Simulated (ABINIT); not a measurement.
# Structure of CaSe

CaSe (space group Fm3̄m, No. 225), with a = 5.869 Å. This is the relaxed structure, by PBEsol in ABINIT.

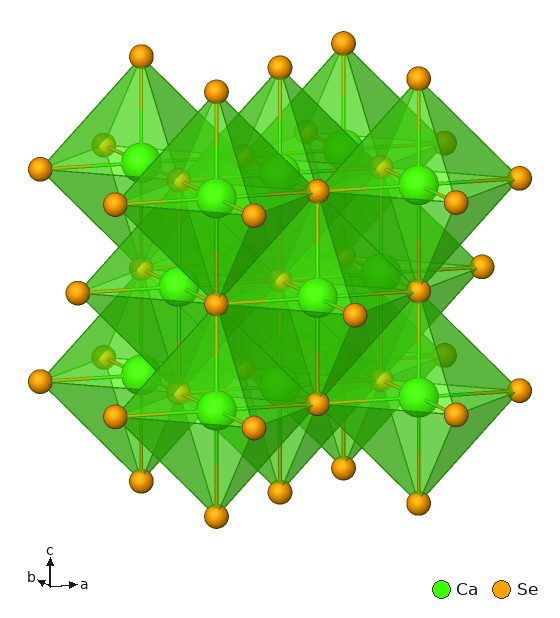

The Ca atoms sit inside the shaded polyhedra. The frame is the conventional cell. Atoms beyond the cell are drawn where they complete the neighbours of those inside.

Each Ca has six Se neighbours, 2.93 Å away, at the corners of a regular octahedron. The CaSe₆ octahedra share edges and corners with one another. Each Se is bound to six Ca. The bonds link all atoms into one three-dimensional net.

With 4 formula units in a cell of 202.2 Å³ the density is 3.91 g/cm³.

Cost of the run (ABINIT, relax cell and atoms, PBEsol, CaSe, 2 atoms, k-mesh 6×6×6, cutoff 544.2 eV): 8.7 s of wall time on 4 MPI ranks of AMD EPYC 9R45 (Zen 5), shared host.
